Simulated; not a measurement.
**CH$_{8}$B$_{2}$Si$_{2}$: molecular dynamics (part 1 of 4)**

The run: molecular dynamics of CH$_{8}$B$_{2}$Si$_{2}$. Method and program: RKS PBE/def2-SVP.

The geometry comes from this level: PBE0-D4/def2-TZVP. Figures and captions count atoms from 1; the log counts them from 0 in places.

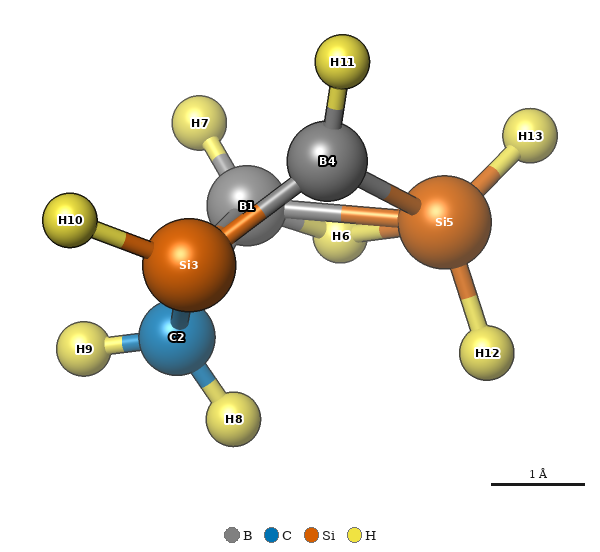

**Figure 1.** The input geometry (ball-and-stick view, seen at a tilt; atoms are numbered from 1 in the order of the input). Bond lengths as drawn: B–C 1.63 Å, B–H 1.19 to 1.34 Å, B–Si 1.88 to 2.17 Å, C–H 1.09 Å, C–Si 1.84 Å and H–Si 1.48 to 1.65 Å.

**The input**
```yaml
crystal:
  periodic: [false, false, false]
  atoms:
    - {symbol: B, position_ang: [0.155088, 0.677316, 0.349219]}
    - {symbol: C, position_ang: [-1.327205, 0.198804, 0.841927]}
    - {symbol: Si, position_ang: [-0.290107, -1.298743, 1.122495]}
    - {symbol: B, position_ang: [1.073556, -0.974868, -0.134247]}
    - {symbol: Si, position_ang: [0.518425, 0.029110, -1.687238]}
    - {symbol: H, position_ang: [-0.060940, 1.307717, -0.811757]}
    - {symbol: H, position_ang: [0.801413, 1.493068, 0.933330]}
    - {symbol: H, position_ang: [-2.070028, 0.151169, 0.048368]}
    - {symbol: H, position_ang: [-1.735000, 0.682507, 1.726362]}
    - {symbol: H, position_ang: [-0.020230, -1.643264, 2.551976]}
    - {symbol: H, position_ang: [2.216659, -1.285658, -0.001555]}
    - {symbol: H, position_ang: [-0.754528, -0.144501, -2.429772]}
    - {symbol: H, position_ang: [1.513398, 0.772642, -2.494109]}
basis:
  gaussian: {orbitals: def2-SVP}
hamiltonian: {xc: {name: PBE}}
md: {timestep: 1 fs, n_steps: 50, ensemble: nvt_nose_hoover, temperature: 300, initial_velocities: maxwell_boltzmann, seed: 131}
```

Run as:
```bash
dft run in.yaml --threads 4 --pin off --events-out ev --progress --plain --max-ram 10444MiB
```

**The program's output**
```
Functional definition: PBE
  name "PBE"
  cite "Perdew, Burke & Ernzerhof, Phys. Rev. Lett. 77, 3865 (1996) doi:10.1103/PhysRevLett.77.3865"
  parent pbe
  parameter kappa = 0.804
  parameter beta = 0.06672455060314922
  exchange = pbe_x(kappa = kappa, mu = beta*pi^2/3)
  correlation = pbe_c(beta = beta)
1322 factors; their error is unknown
mean field evaluation 1: about -18240.6005 eV, gradient 6.7e1 eV
mean field evaluation 2: about -18189.4843 eV, gradient 1.3e2 eV
mean field evaluation 4: about -18253.6346 eV, gradient 1.7e1 eV
mean field evaluation 8: about -18254.7533 eV, gradient 2.5e-1 eV
mean field evaluation 16: about -18254.6685 eV, gradient 1.4e-3 eV
mean field -18254.66847971 eV, -670.8466931707 hartree, gradient 4.6e-5 eV, S^2 0.000000; 0 other end points of the search recorded, 0 dependent functions left out
the calculation of the forces begins
reference -18254.66851919 eV, -670.8466946217 hartree; 26, 26 occupied and 92, 92 virtual orbitals, 1322 factors
md step     0: t =     0.00 fs  T =   300.0 K  F+E_penalty+E_count = -18254.66847971 eV  E_kin = 0.426558 eV  conserved = -18254.24192172 eV  (31 SCF iters)
these checks for a lower state are left out or cut short: starts, cluster_reference, orbital_swaps, neighbouring_geometries, increment
1322 factors; their error is unknown
mean field -18254.60341934 eV, -670.8443022460 hartree, gradient 1.0e-5 eV, S^2 0.000000; 0 other end points of the search recorded, 0 dependent functions left out
the calculation of the forces begins
reference -18254.60345877 eV, -670.8443036952 hartree; 26, 26 occupied and 92, 92 virtual orbitals, 1322 factors
md step     1: t =     1.00 fs  T =   256.4 K  F+E_penalty+E_count = -18254.60341934 eV  E_kin = 0.364501 eV  conserved = -18254.23892012 eV  (31 SCF iters)
[... from here on the SCF iterations and repeated set-up lines of each step are left out, up to the last step ...]
md step     2: t =     2.00 fs  T =   189.9 K  F+E_penalty+E_count = -18254.50357900 eV  E_kin = 0.269946 eV  conserved = -18254.23364441 eV  (32 SCF iters)
md step     3: t =     3.00 fs  T =   152.0 K  F+E_penalty+E_count = -18254.44735206 eV  E_kin = 0.216114 eV  conserved = -18254.23127450 eV  (31 SCF iters)
md step     4: t =     4.00 fs  T =   166.7 K  F+E_penalty+E_count = -18254.47057493 eV  E_kin = 0.236957 eV  conserved = -18254.23370006 eV  (32 SCF iters)
md step     5: t =     5.00 fs  T =   210.4 K  F+E_penalty+E_count = -18254.53728614 eV  E_kin = 0.299112 eV  conserved = -18254.23833352 eV  (31 SCF iters)
md step     6: t =     6.00 fs  T =   236.1 K  F+E_penalty+E_count = -18254.57672463 eV  E_kin = 0.335721 eV  conserved = -18254.24127397 eV  (31 SCF iters)
md step     7: t =     7.00 fs  T =   213.8 K  F+E_penalty+E_count = -18254.54355973 eV  E_kin = 0.303993 eV  conserved = -18254.23996322 eV  (31 SCF iters)
md step     8: t =     8.00 fs  T =   156.9 K  F+E_penalty+E_count = -18254.45771073 eV  E_kin = 0.223027 eV  conserved = -18254.23519970 eV  (31 SCF iters)
md step     9: t =     9.00 fs  T =   110.3 K  F+E_penalty+E_count = -18254.38854927 eV  E_kin = 0.156773 eV  conserved = -18254.23239531 eV  (32 SCF iters)
md step    10: t =    10.00 fs  T =   101.6 K  F+E_penalty+E_count = -18254.37763891 eV  E_kin = 0.144397 eV  conserved = -18254.23396220 eV  (32 SCF iters)
md step    11: t =    11.00 fs  T =   119.2 K  F+E_penalty+E_count = -18254.40453904 eV  E_kin = 0.169428 eV  conserved = -18254.23595827 eV  (32 SCF iters)
md step    12: t =    12.00 fs  T =   142.3 K  F+E_penalty+E_count = -18254.43774416 eV  E_kin = 0.202305 eV  conserved = -18254.23645939 eV  (32 SCF iters)
md step    13: t =    13.00 fs  T =   163.1 K  F+E_penalty+E_count = -18254.46687779 eV  E_kin = 0.231839 eV  conserved = -18254.23628316 eV  (32 SCF iters)
md step    14: t =    14.00 fs  T =   182.3 K  F+E_penalty+E_count = -18254.49403361 eV  E_kin = 0.259257 eV  conserved = -18254.23629766 eV  (32 SCF iters)
md step    15: t =    15.00 fs  T =   199.7 K  F+E_penalty+E_count = -18254.51933510 eV  E_kin = 0.283991 eV  conserved = -18254.23719322 eV  (32 SCF iters)
md step    16: t =    16.00 fs  T =   207.0 K  F+E_penalty+E_count = -18254.53061717 eV  E_kin = 0.294275 eV  conserved = -18254.23855990 eV  (32 SCF iters)
md step    17: t =    17.00 fs  T =   193.2 K  F+E_penalty+E_count = -18254.51053042 eV  E_kin = 0.274720 eV  conserved = -18254.23840920 eV  (32 SCF iters)
md step    18: t =    18.00 fs  T =   163.6 K  F+E_penalty+E_count = -18254.46512954 eV  E_kin = 0.232561 eV  conserved = -18254.23552612 eV  (33 SCF iters)
md step    19: t =    19.00 fs  T =   147.1 K  F+E_penalty+E_count = -18254.43854797 eV  E_kin = 0.209148 eV  conserved = -18254.23269108 eV  (31 SCF iters)
md step    20: t =    20.00 fs  T =   168.7 K  F+E_penalty+E_count = -18254.47060737 eV  E_kin = 0.239921 eV  conserved = -18254.23433848 eV  (33 SCF iters)
md step    21: t =    21.00 fs  T =   212.8 K  F+E_penalty+E_count = -18254.53704753 eV  E_kin = 0.302638 eV  conserved = -18254.23852328 eV  (32 SCF iters)
md step    22: t =    22.00 fs  T =   239.1 K  F+E_penalty+E_count = -18254.57544342 eV  E_kin = 0.339967 eV  conserved = -18254.24015634 eV  (32 SCF iters)
md step    23: t =    23.00 fs  T =   226.9 K  F+E_penalty+E_count = -18254.55616177 eV  E_kin = 0.322592 eV  conserved = -18254.23884887 eV  (32 SCF iters)
md step    24: t =    24.00 fs  T =   185.7 K  F+E_penalty+E_count = -18254.49473062 eV  E_kin = 0.264095 eV  conserved = -18254.23646071 eV  (33 SCF iters)
md step    25: t =    25.00 fs  T =   139.7 K  F+E_penalty+E_count = -18254.42664519 eV  E_kin = 0.198660 eV  conserved = -18254.23425998 eV  (32 SCF iters)
md step    26: t =    26.00 fs  T =   112.3 K  F+E_penalty+E_count = -18254.38612362 eV  E_kin = 0.159651 eV  conserved = -18254.23311514 eV  (32 SCF iters)
md step    27: t =    27.00 fs  T =   115.6 K  F+E_penalty+E_count = -18254.39105190 eV  E_kin = 0.164354 eV  conserved = -18254.23369341 eV  (33 SCF iters)
md step    28: t =    28.00 fs  T =   143.9 K  F+E_penalty+E_count = -18254.43291818 eV  E_kin = 0.204610 eV  conserved = -18254.23573013 eV  (33 SCF iters)
md step    29: t =    29.00 fs  T =   178.0 K  F+E_penalty+E_count = -18254.48252781 eV  E_kin = 0.253102 eV  conserved = -18254.23740229 eV  (33 SCF iters)
md step    30: t =    30.00 fs  T =   201.6 K  F+E_penalty+E_count = -18254.51583008 eV  E_kin = 0.286605 eV  conserved = -18254.23787745 eV  (33 SCF iters)
md step    31: t =    31.00 fs  T =   207.8 K  F+E_penalty+E_count = -18254.52458421 eV  E_kin = 0.295476 eV  conserved = -18254.23851180 eV  (32 SCF iters)
md step    32: t =    32.00 fs  T =   192.1 K  F+E_penalty+E_count = -18254.50133553 eV  E_kin = 0.273192 eV  conserved = -18254.23830106 eV  (33 SCF iters)
md step    33: t =    33.00 fs  T =   159.5 K  F+E_penalty+E_count = -18254.45192491 eV  E_kin = 0.226813 eV  conserved = -18254.23595141 eV  (33 SCF iters)
md step    34: t =    34.00 fs  T =   132.8 K  F+E_penalty+E_count = -18254.41091177 eV  E_kin = 0.188794 eV  conserved = -18254.23354536 eV  (34 SCF iters)
md step    35: t =    35.00 fs  T =   135.0 K  F+E_penalty+E_count = -18254.41339542 eV  E_kin = 0.191938 eV  conserved = -18254.23344632 eV  (33 SCF iters)
md step    36: t =    36.00 fs  T =   167.1 K  F+E_penalty+E_count = -18254.46065108 eV  E_kin = 0.237627 eV  conserved = -18254.23567123 eV  (33 SCF iters)
md step    37: t =    37.00 fs  T =   206.5 K  F+E_penalty+E_count = -18254.51858619 eV  E_kin = 0.293668 eV  conserved = -18254.23840566 eV  (33 SCF iters)
md step    38: t =    38.00 fs  T =   223.9 K  F+E_penalty+E_count = -18254.54384061 eV  E_kin = 0.318406 eV  conserved = -18254.23991277 eV  (31 SCF iters)
md step    39: t =    39.00 fs  T =   202.7 K  F+E_penalty+E_count = -18254.51180323 eV  E_kin = 0.288211 eV  conserved = -18254.23906984 eV  (33 SCF iters)
md step    40: t =    40.00 fs  T =   152.1 K  F+E_penalty+E_count = -18254.43556412 eV  E_kin = 0.216207 eV  conserved = -18254.23568604 eV  (33 SCF iters)
md step    41: t =    41.00 fs  T =   106.1 K  F+E_penalty+E_count = -18254.36629080 eV  E_kin = 0.150872 eV  conserved = -18254.23238557 eV  (33 SCF iters)
md step    42: t =    42.00 fs  T =    96.8 K  F+E_penalty+E_count = -18254.35268817 eV  E_kin = 0.137570 eV  conserved = -18254.23260718 eV  (34 SCF iters)
md step    43: t =    43.00 fs  T =   123.4 K  F+E_penalty+E_count = -18254.39275557 eV  E_kin = 0.175519 eV  conserved = -18254.23531549 eV  (33 SCF iters)
md step    44: t =    44.00 fs  T =   159.6 K  F+E_penalty+E_count = -18254.44567571 eV  E_kin = 0.226935 eV  conserved = -18254.23760259 eV  (33 SCF iters)
md step    45: t =    45.00 fs  T =   180.0 K  F+E_penalty+E_count = -18254.47438580 eV  E_kin = 0.255950 eV  conserved = -18254.23826417 eV  (33 SCF iters)
md step    46: t =    46.00 fs  T =   176.3 K  F+E_penalty+E_count = -18254.46722218 eV  E_kin = 0.250671 eV  conserved = -18254.23741559 eV  (33 SCF iters)
md step    47: t =    47.00 fs  T =   157.0 K  F+E_penalty+E_count = -18254.43726008 eV  E_kin = 0.223174 eV  conserved = -18254.23594295 eV  (33 SCF iters)
md step    48: t =    48.00 fs  T =   138.1 K  F+E_penalty+E_count = -18254.40843386 eV  E_kin = 0.196355 eV  conserved = -18254.23483551 eV  (33 SCF iters)
md step    49: t =    49.00 fs  T =   132.1 K  F+E_penalty+E_count = -18254.39908563 eV  E_kin = 0.187891 eV  conserved = -18254.23479943 eV  (32 SCF iters)
these checks for a lower state are left out or cut short: starts, cluster_reference, orbital_swaps, neighbouring_geometries, increment
1322 factors; their error is unknown
mean field -18254.41112055 eV, -670.8372353961 hartree, gradient 1.5e-5 eV, S^2 0.000000; 0 other end points of the search recorded, 0 dependent functions left out
the calculation of the forces begins
reference -18254.41115953 eV, -670.8372368283 hartree; 26, 26 occupied and 92, 92 virtual orbitals, 1322 factors
1322 factors; their error is unknown
mean field evaluation 416: about -18240.5872 eV, gradient 6.5e1 eV
mean field -18254.41112055 eV, -670.8372353961 hartree, gradient 1.5e-5 eV, S^2 0.000000; 1 other end points of the search recorded, 0 dependent functions left out
the calculation of the forces begins
reference -18254.41115953 eV, -670.8372368283 hartree; 26, 26 occupied and 92, 92 virtual orbitals, 1322 factors
md step    50: t =    50.00 fs  T =   140.6 K  F+E_penalty+E_count = -18254.41112055 eV  E_kin = 0.199957 eV  conserved = -18254.23564863 eV  (31 SCF iters)
```

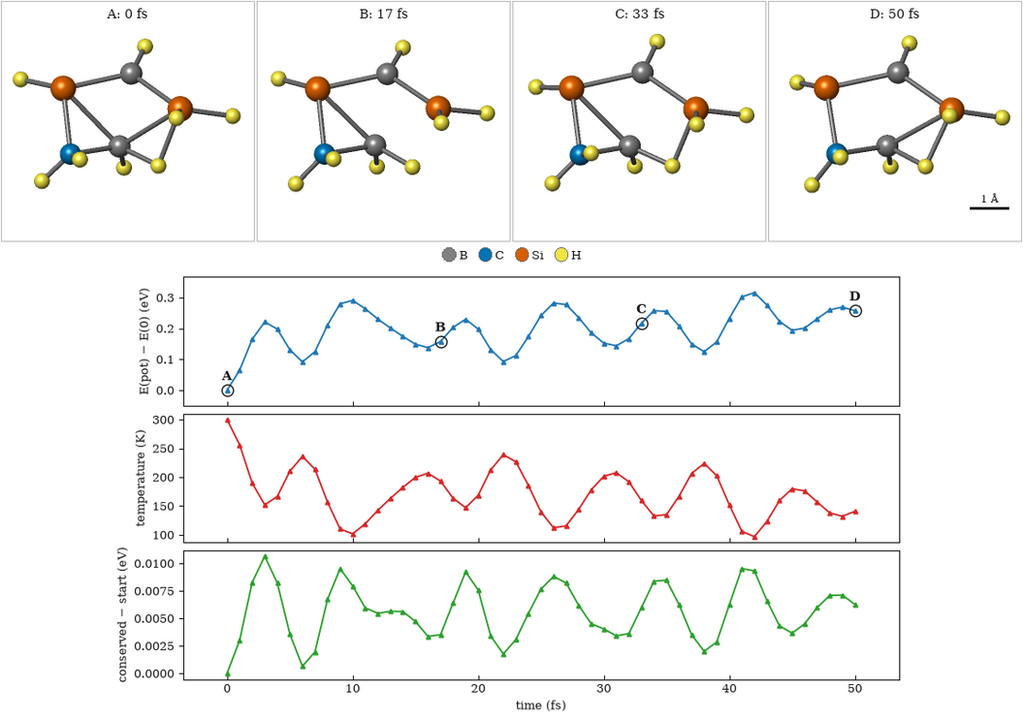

**Figure 2.** Frames of the molecular dynamics (ball-and-stick, seen at a tilt) above the curves, on which the letters mark them. The trajectory kept here has 51 frames over 50 fs. The temperature starts at 300 K, ranges from 97 to 300 K and averages 157 K over the second half. The potential energy ends 0.257 eV above its first value. The conserved quantity stays within 0.011 eV. After an unweighted best fit of the last frame on the first, the root-mean-square displacement is 0.16 Å, and H10 has moved furthest (0.32 Å).

```
Total energy: -18254.41115953 eV, -670.8372368283 hartree
Atom 0 at     0.120308     0.653040     0.301019 Å, force    -0.526943    -0.679820    -0.132824 eV/Å
Atom 1 at    -1.358250     0.180156     0.844914 Å, force     0.322968     0.870225     1.498765 eV/Å
Atom 2 at    -0.295420    -1.330988     1.240995 Å, force    -0.354836     0.572108    -2.374654 eV/Å
Atom 3 at     0.974649    -1.038345    -0.200716 Å, force     0.527048     0.094150     0.313537 eV/Å
Atom 4 at     0.578571     0.098447    -1.759442 Å, force     0.539698    -0.704204     1.177556 eV/Å
Atom 5 at    -0.180151     1.286710    -0.891692 Å, force     0.138355     0.082612     0.288084 eV/Å
Atom 6 at     0.786926     1.447545     0.928952 Å, force     0.033352     0.116365    -0.123096 eV/Å
Atom 7 at    -2.183526     0.026648     0.146088 Å, force    -0.175971    -0.039362    -0.399407 eV/Å
Atom 8 at    -1.689102     0.821140     1.716443 Å, force     0.011519    -0.537162    -0.537231 eV/Å
Atom 9 at     0.296249    -1.418971     2.536939 Å, force     0.483677    -0.145256     1.608466 eV/Å
Atom 10 at     2.131282    -1.422571    -0.010913 Å, force    -0.310686     0.158686    -0.148889 eV/Å
Atom 11 at    -0.606962    -0.129128    -2.526971 Å, force    -1.145778    -0.116724    -0.889953 eV/Å
Atom 12 at     1.611861     0.852133    -2.471735 Å, force     0.457596     0.328382    -0.280355 eV/Å
Dipole moment:    -0.217081     0.082606    -0.146209 e Å
```

**Trajectory as extended XYZ (Å, eV, eV/Å), 51 frames, from step=0 to step=50**
```
13
Properties=species:S:1:pos:R:3:forces:R:3 step=0 time_fs=0.0 energy=-18254.66848 temperature=300.0
B     0.1551    0.6773    0.3492   -0.1181  -0.3154  -0.1396
C    -1.3272    0.1988    0.8419    0.1768   0.1384  -0.0349
Si   -0.2901   -1.2987    1.1225   -0.0999  -0.5269   0.0685
B     1.0736   -0.9749   -0.1342   -0.0846   0.0916  -0.0598
Si    0.5184    0.0291   -1.6872    0.1336  -0.1754  -0.0789
H    -0.0609    1.3077   -0.8118   -0.1075   0.2862  -0.0428
H     0.8014    1.4931    0.9333    0.2893   0.3367   0.2370
H    -2.0700    0.1512    0.0484   -0.4131  -0.0222  -0.4234
H    -1.7350    0.6825    1.7264   -0.2468   0.2592   0.4837
H    -0.0202   -1.6433    2.5520    0.0717  -0.0543   0.3175
H     2.2167   -1.2857   -0.0016    0.4693  -0.1552   0.0320
H    -0.7545   -0.1445   -2.4298   -0.2968  -0.0383  -0.1683
H     1.5134    0.7726   -2.4941    0.2261   0.1756  -0.1910
13
Properties=species:S:1:pos:R:3:forces:R:3 step=1 time_fs=1.0 energy=-18254.60342 temperature=256.4
B     0.1589    0.6767    0.3542   -0.2068  -0.4034  -0.2831
C    -1.3296    0.1925    0.8418   -0.4619   0.2525  -0.6223
Si   -0.2896   -1.2961    1.1263   -0.1406  -0.4610  -0.5933
B     1.0690   -0.9740   -0.1373   -0.5349   0.1650  -0.0780
Si    0.5188    0.0289   -1.6910    0.4380  -0.2109   0.4141
H    -0.0678    1.3007   -0.8100   -0.0828   0.3182  -0.0180
H     0.8107    1.4865    0.9404    0.2595   0.3539   0.2321
H    -2.0964    0.1401    0.0274    0.2964   0.0611   0.3634
H    -1.7177    0.6920    1.7301   -0.3064   0.1916   0.3686
H    -0.0163   -1.6447    2.5172    0.1783  -0.1899   0.9578
H     2.1966   -1.2720   -0.0056    0.9271  -0.2950   0.0808
H    -0.7268   -0.1269   -2.4264   -0.7802  -0.1072  -0.4557
H     1.5218    0.7623   -2.4690    0.4141   0.3253  -0.3665
```

Timing: the run behind this (13 atoms in its input) took 59 s on 4 threads of AMD EPYC 7B13. The host was shared, and the program was a development build.
